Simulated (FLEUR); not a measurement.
# Magnetic order in a calculation of LiMnF₄

LiMnF₄ in the monoclinic space group C2/m. Collinear spins, PBEsol in FLEUR. Arrows show the moments; their direction in space is only a way to draw them. Other atoms are drawn small. Thin lines mark a cell that repeats in the calculation.

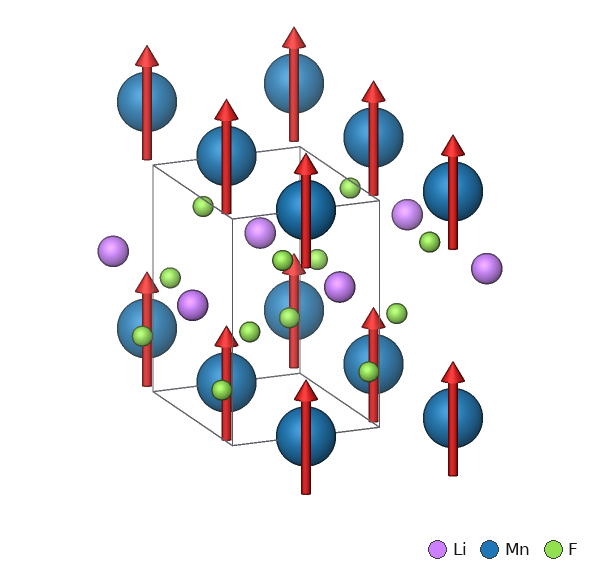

The Mn atoms carry 3.61 μB each, as FLEUR attributes them to the atoms. The cell that ran holds one such atom, so the moments of all Mn atoms are parallel by construction. Without a Hubbard U, PBEsol tends to make the moments of such a compound too small and may leave it a metal where the real one insulates. Whether this order is the lowest in energy takes runs of other orders to tell.

Measured cost: 6.7 min on 4 MPI ranks of Intel Xeon Platinum 8375C at 2.90GHz (Ice Lake), shared host (FLEUR, SCF, PBEsol, LAPW, spin-polarised, LiMnF4, 6 atoms, k-mesh 8×8×8).
